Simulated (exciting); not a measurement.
# Pb (Lead) (Fm-3m) in exciting: a series of runs

The runs below take Pb (Lead) through density of states, real-space fields, with RGE2, PBEsol (libxc).

All numbers are computed with exciting sodium; they aren't measurements. Logs are shortened: lines on timing, memory, paths and dates and some standing lists are left out, and cuts for length are marked.

### Step 1. Starting point

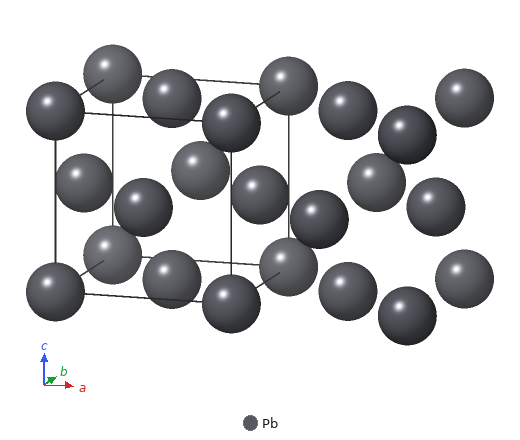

The structure, seen slightly off an axis (lead dark grey).

### Step 2. Density of states, RGE2, collinear spin, ferromagnetic start

Contents of input.xml:

```xml
<input>
  <title>Pb</title>
  <structure speciespath="./" tshift="false" cartesian="true">
    <crystal scale="1.88972612463">
      <basevect>0.000000000000 2.475020000000 2.475020000000</basevect>
      <basevect>2.475020000000 0.000000000000 2.475020000000</basevect>
      <basevect>2.475020000000 2.475020000000 0.000000000000</basevect>
    </crystal>
    <species speciesfile="Pb.xml" rmt="2.3">
      <atom coord="0.000000000000 0.000000000000 0.000000000000" bfcmt="0 0 -8"/>
    </species>
  </structure>
  <groundstate do="fromscratch" ngridk="9 9 9" rgkmax="8" gmaxvr="14" lmaxapw="10" lmaxmat="10" lmaxvr="8" stype="Methfessel-Paxton 1" swidth="0.00367493" nempty="16" ValenceRelativity="iora*" epsengy="1e-05" epspot="1e-05" maxscl="90" outputlevel="normal">
    <libxc exchange="XC_GGA_X_RGE2" correlation="XC_GGA_C_RGE2"/>
    <spin reducebf="0.5" fixspin="total FSM" momfix="0 0 0"/>
  </groundstate>
  <properties>
    <dos nwdos="300" winddos="-0.8 0.6" inttype="tetra" ngrdos="100" nsmdos="1" lmirep="true"/>
  </properties>
</input>
```

Potentials or basis: all-electron LAPW+lo, shipped species files, valence relativity iora*.

Run with:

```sh
$ OMP_NUM_THREADS=1 exciting_smp
```

INFO.OUT:

```text
================================================================================
EXCITING SODIUM started
[... 10 lines left out ...]

 Lattice vectors (cartesian) :
      0.0000000000      4.6771099530      4.6771099530
      4.6771099530      0.0000000000      4.6771099530
      4.6771099530      4.6771099530      0.0000000000

 Reciprocal lattice vectors (cartesian) :
     -0.6716952745      0.6716952745      0.6716952745
      0.6716952745     -0.6716952745      0.6716952745
      0.6716952745      0.6716952745     -0.6716952745

 Unit cell volume                           :     204.6269046914
 Brillouin zone volume                      :       1.2122072306

 Species :    1 (Pb)
     parameters loaded from                 :    Pb.xml
     name                                   :    lead
     nuclear charge                         :     -82.00000000
     electronic charge                      :      82.00000000
     atomic mass                            :  377702.49410000
     muffin-tin radius                      :       2.30000000
     # of radial points in muffin-tin       :     450

     atomic positions (cartesian) :
       1 :   0.00000000  0.00000000  0.00000000

     magnetic fields (cartesian) :
       1 :   0.00000000  0.00000000 -8.00000000

 Total number of atoms per unit cell        :       1

 Spin treatment                             :    spin-polarised
 Global magnetic field (cartesian) :        0.00000000   0.00000000   0.00000000
 collinear magnetisation in z-direction
 fixed spin moment (FSM) calculation
     fixed total spin moment (cartesian) :       0.00000000      0.00000000      0.00000000

 Number of Bravais lattice symmetries       :      48
 Number of crystal symmetries               :      48

 k-point grid                               :       9    9    9
 Total number of k-points                   :      35
 k-point set is reduced with crystal symmetries

 R^MT_min * |G+k|_max (rgkmax)              :       8.00000000
 Species with R^MT_min                      :       1 (Pb)
 Maximum |G+k| for APW functions            :       3.47826087
 Maximum |G| for potential and density      :      14.00000000

 G-vector grid sizes                        :      30    30    30
 Total number of G-vectors                  :    9409

 Maximum angular momentum used for
     APW functions                          :      10
     computing H and O matrix elements      :      10
     potential and density                  :       8
     inner part of muffin-tin               :       2

 Total nuclear charge                       :     -82.00000000
 Total electronic charge                    :      82.00000000
 Total core charge                          :      68.00000000
 Total valence charge                       :      14.00000000

 Number of empty states                     :      16
 Total number of valence states             :      48

 Maximum Hamiltonian size                   :     167
 Maximum number of plane-waves              :     153
 Total number of local-orbitals             :      14

 Exchange-correlation type                  :     100
     libxc; exchange: Regularized PBE; correlation: Regularized PBE (see libxc for references)

 Smearing scheme                            :    Methfessel-Paxton order 1, Phys. Rev. B 40, 3616 (1989)
 Smearing width                             :       0.00367493

 Using multisecant Broyden potential mixing
[... 16 lines left out ...]
+ SCF iteration number :    1                                                  +
++++++++++++++++++++++++++++++++++++++++++++++++++++++++++++++++++++++++++++++++
 Total energy                               :    -20917.16484559
 _______________________________________________________________
 Fermi energy                               :         0.28497759
 Kinetic energy                             :     24366.29394020
 Coulomb energy                             :    -44898.68893136
 Exchange energy                            :      -379.33574557
 Correlation energy                         :        -5.43410887
 No external B-field energy in total energy

 DOS at Fermi energy (states/Ha/cell)       :        13.90581676

 Electron charges :
     core                                   :        68.00000000
     core leakage                           :         0.01258672
     valence                                :        14.00000000
     interstitial                           :         2.96963447
     charge in muffin-tin spheres :
                  atom     1    Pb          :        79.03036553
     total charge in muffin-tins            :        79.03036553
     total charge                           :        82.00000000
[... 811 lines left out ...]
 Moments :
     interstitial                           :        -0.00009136
     moment in muffin-tin spheres :
                  atom     1    Pb          :        -0.00002792
     total moment in muffin-tins            :        -0.00002792
     total moment                           :        -0.00011929

 FSM global effective field       :     0.00000420

 RMS change in effective potential (target) :  0.288041E-06  ( 0.100000E-04)
 Absolute change in total energy   (target) :  0.354933E-05  ( 0.100000E-04)
 Charge distance                   (target) :  0.765455E-09  ( 0.100000E-04)

++++++++++++++++++++++++++++++++++++++++++++++++++++++++++++++++++++++++++++++++
| Convergency criteria checked for the last 2 iterations                       +
| Convergence targets achieved. Performing final SCF iteration                 +
++++++++++++++++++++++++++++++++++++++++++++++++++++++++++++++++++++++++++++++++
 Total energy                               :    -20923.20213667
 _______________________________________________________________
 Fermi energy                               :         0.25560882
 Kinetic energy                             :     24361.32149241
 Coulomb energy                             :    -44899.69605090
 Exchange energy                            :      -379.39279497
 Correlation energy                         :        -5.43478320
 No external B-field energy in total energy

 DOS at Fermi energy (states/Ha/cell)       :        14.61368704

 Electron charges :
     core                                   :        68.00000000
     core leakage                           :         0.01228694
     valence                                :        14.00000000
     interstitial                           :         2.94136610
     charge in muffin-tin spheres :
                  atom     1    Pb          :        79.05863390
     total charge in muffin-tins            :        79.05863390
     total charge                           :        82.00000000

 Moments :
     interstitial                           :        -0.00005963
     moment in muffin-tin spheres :
                  atom     1    Pb          :        -0.00001948
     total moment in muffin-tins            :        -0.00001948
     total moment                           :        -0.00007911

 FSM global effective field       :     0.00000341

++++++++++++++++++++++++++++++++++++++++++++++++++++++++++++++++++++++++++++++++
[... 7 lines left out ...]

--------------------------------------------------------------------------------
- CAUTION! Warnings have been written in file WARNING.OUT !                    -
--------------------------------------------------------------------------------
================================================================================
| EXCITING SODIUM stopped                                                      =
================================================================================
```

stdout:

```text
Info(dos):

   Total density of states written to TDOS.OUT

   Partial density of states written to PDOS_Sss_Aaaaa.OUT
   for all species and atoms

   Eigenvalues of a random matrix in the (l, m) basis symmetrised
   with the site symmetries written to ELMIREP.OUT for all
   species and atoms. Degenerate eigenvalues correspond to
   irreducible representations of each site symmetry group

   Interstitial density of states written to IDOS.OUT

   Fermi energy is at zero in plot

   DOS units are states/Hartree/unit cell
```

It took 1.8 min on 1 thread of Intel Xeon Platinum 8259CL at 2.50GHz (Skylake/Cascade Lake), shared host; peak memory 0.11 GiB.

What came out:

| Item | Value |
| --- | --- |
| Net moment | 0.00 μB per cell |
| All electrons inside the program's atomic spheres | Pb 79.06 (radii Pb 2.3 bohr) |

Caveat: the total moment is fixed, so each spin has its own Fermi level. Spin-orbit coupling is left out, which matters for the levels of Pb.

### Step 3. Real-space fields, PBEsol (libxc) (cell strained at random at fixed volume)

Contents of input.xml:

```xml
<input>
  <title>Pb</title>
  <structure speciespath="./" tshift="false">
    <crystal scale="6.598178861">
      <basevect>-0.007507720187 0.706869297420 0.707304340792</basevect>
      <basevect>0.703454249907 -0.002077267663 0.701873888268</basevect>
      <basevect>0.709176831621 0.707161140209 -0.007799562976</basevect>
    </crystal>
    <species speciesfile="Pb.xml" rmt="2.3">
      <atom coord="0.047185000000 -0.018982000000 0.010055000000"/>
    </species>
  </structure>
  <groundstate do="fromscratch" ngridk="8 8 8" rgkmax="8" gmaxvr="14" lmaxapw="10" lmaxmat="10" lmaxvr="8" stype="Fermi Dirac" swidth="0.00183747" nempty="8" ValenceRelativity="iora*" epsengy="1e-05" epspot="1e-05" maxscl="60" outputlevel="normal" niterconvcheck="1">
    <libxc exchange="XC_GGA_X_PBE_SOL" correlation="XC_GGA_C_PBE_SOL"/>
  </groundstate>
  <properties>
    <chargedensityplot>
      <plot3d>
        <box grid="18 18 18">
          <origin coord="0 0 0"/>
          <point coord="1 0 0"/>
          <point coord="0 1 0"/>
          <point coord="0 0 1"/>
        </box>
      </plot3d>
    </chargedensityplot>
    <elfplot>
      <plot3d>
        <box grid="18 18 18">
          <origin coord="0 0 0"/>
          <point coord="1 0 0"/>
          <point coord="0 1 0"/>
          <point coord="0 0 1"/>
        </box>
      </plot3d>
    </elfplot>
    <exccplot>
      <plot3d>
        <box grid="18 18 18">
          <origin coord="0 0 0"/>
          <point coord="1 0 0"/>
          <point coord="0 1 0"/>
          <point coord="0 0 1"/>
        </box>
      </plot3d>
    </exccplot>
  </properties>
</input>
```

Potentials or basis: all-electron LAPW+lo, shipped species files, valence relativity iora*.

Run with:

```sh
$ OMP_NUM_THREADS=1 exciting_smp
```

INFO.OUT:

```text
================================================================================
EXCITING SODIUM started
[... 10 lines left out ...]

 Lattice vectors (cartesian) :
     -0.0495372806      4.6640500557      4.6669205497
      4.6415169614     -0.0137061836      4.6310894527
      4.6792755791      4.6659756866     -0.0514629116

 Reciprocal lattice vectors (cartesian) :
     -0.6634812392      0.6727286620      0.6669661641
      0.6760065940     -0.6704640729      0.6772271975
      0.6651931750      0.6721757379     -0.6647015722

 Unit cell volume                           :     204.6268815017
 Brillouin zone volume                      :       1.2122073680

 Species :    1 (Pb)
     parameters loaded from                 :    Pb.xml
[... 332 lines left out ...]
 Absolute change in total energy   (target) :  0.384629E-05  ( 0.100000E-04)
 Charge distance                   (target) :  0.214028E-08  ( 0.100000E-04)

++++++++++++++++++++++++++++++++++++++++++++++++++++++++++++++++++++++++++++++++
| Convergency criteria checked for the last iteration                          +
| Convergence targets achieved. Performing final SCF iteration                 +
++++++++++++++++++++++++++++++++++++++++++++++++++++++++++++++++++++++++++++++++
 Total energy                               :    -20923.05190940
 _______________________________________________________________
 Fermi energy                               :         0.25681215
 Kinetic energy                             :     24360.62737487
 Coulomb energy                             :    -44899.00407241
 Exchange energy                            :      -379.01712590
 Correlation energy                         :        -5.65808596

 DOS at Fermi energy (states/Ha/cell)       :         8.88425826

 Electron charges :
     core                                   :        68.00000000
     core leakage                           :         0.01232723
     valence                                :        14.00000000
     interstitial                           :         2.93639987
     charge in muffin-tin spheres :
                  atom     1    Pb          :        79.06360013
     total charge in muffin-tins            :        79.06360013
     total charge                           :        82.00000000

++++++++++++++++++++++++++++++++++++++++++++++++++++++++++++++++++++++++++++++++
[... 9 lines left out ...]
| EXCITING SODIUM stopped                                                      =
================================================================================
```

LINENGY.OUT:

```text
Species :    1 (Pb), atom :    1
 APW functions :
  l =  0, order =  1 :   0.1500000000
  l =  1, order =  1 :   0.4600000000
  l =  2, order =  1 :  -0.3362500000
  l =  3, order =  1 :   0.1500000000
  l =  3, order =  2 :   0.1500000000
  l =  4, order =  1 :   0.1500000000
[... 11 lines left out ...]
  l = 10, order =  1 :   0.1500000000
  l = 10, order =  2 :   0.1500000000
 local-orbital functions :
  l.o. =  1, l =  0, order =  1 :   0.1500000000
  l.o. =  1, l =  0, order =  2 :   0.1500000000
  l.o. =  2, l =  1, order =  1 :   0.4600000000
  l.o. =  2, l =  1, order =  2 :   0.4600000000
  l.o. =  3, l =  2, order =  1 :  -0.3362500000
  l.o. =  3, l =  2, order =  2 :  -0.3362500000
  l.o. =  4, l =  2, order =  1 :  -0.3362500000
  l.o. =  4, l =  2, order =  2 :  -0.3362500000
  l.o. =  4, l =  2, order =  3 :  -0.3340500000
```

It took 3 min on 1 thread of Intel Xeon Platinum 8259CL at 2.50GHz (Skylake/Cascade Lake), shared host; peak memory 0.12 GiB.

What came out:

```
Band gap on the k mesh                            : none (metal or under the smearing width)
All electrons inside the program's atomic spheres : Pb 79.06 (radii Pb 2.3 bohr)
```

The maps below are laid out on the conventional cell.

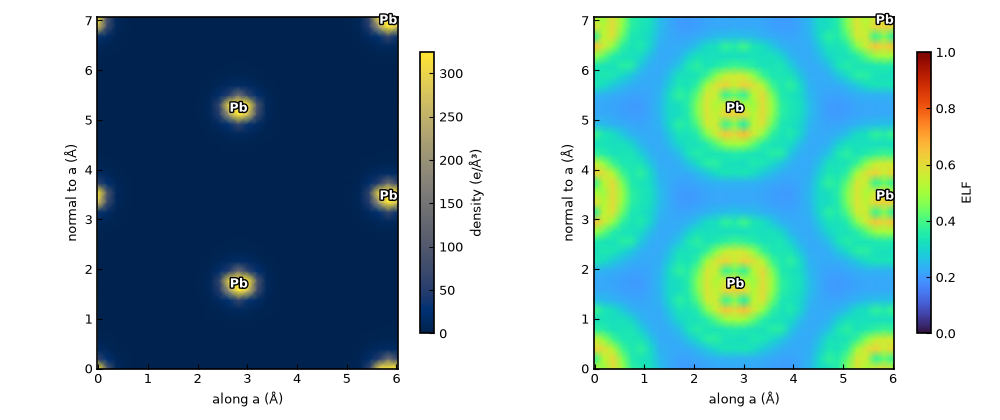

Density (left) and ELF (right) in the ab plane at z = 0.981 (fractional), which holds Pb. Only atoms in the plane are labelled; the density scale stops at 324.44 e/Å³.
